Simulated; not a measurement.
# CaO: vibrational heat capacity

Lime (CaO, space group Fm3̄m, No. 225); a = 4.708 Å. The phonons behind the curve were computed with LDA from displaced atoms in supercells that cover a 6 × 6 × 6 mesh of wavevectors (a plane-wave cutoff of 420 eV and 6 × 6 × 6 k-points for the unit cell), at the computed lattice constants.

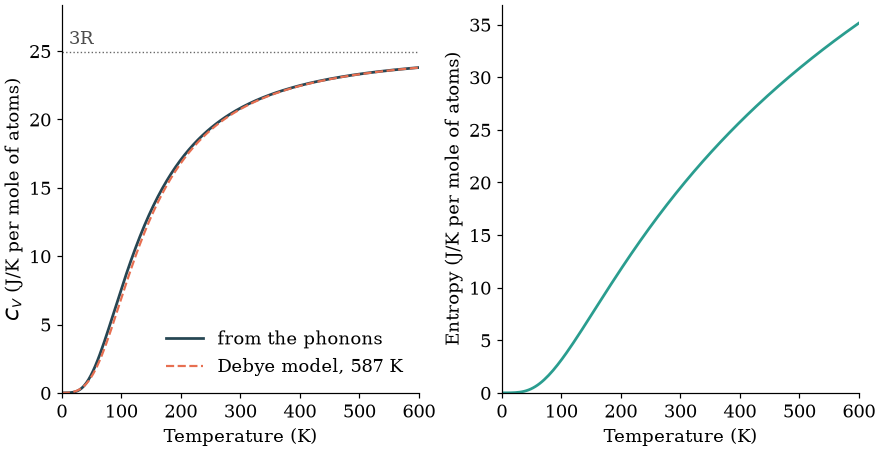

At 300 K the heat capacity is 20.8 J/K per mole of atoms, 84 % of the classical 3R = 24.9. Half of 3R is reached at 141 K and 90 % at 397 K. The highest phonon frequency is 570 cm⁻¹, which corresponds to 820 K: far below that temperature the stiffest modes are hardly excited. The dashed line is a Debye model with 587 K, taken from the second moment of the spectrum. It departs most near 98 K, where it is 0.7 J/K lower than the sum over the computed modes. The vibrational entropy at 300 K is 19.5 J/K per mole of atoms. All of this is harmonic, at constant volume.

Cost of the run (finite-displacement phonons and thermal conductivity, LDA, CaO, 2 atoms in the unit cell, k-mesh 6×6×6, cutoff 420 eV, q-mesh 6×6×6, third-order supercell 3×3×3, dense mesh 23×23×23): 19 min of wall time on 4 threads of Arm Neoverse V1, shared host.
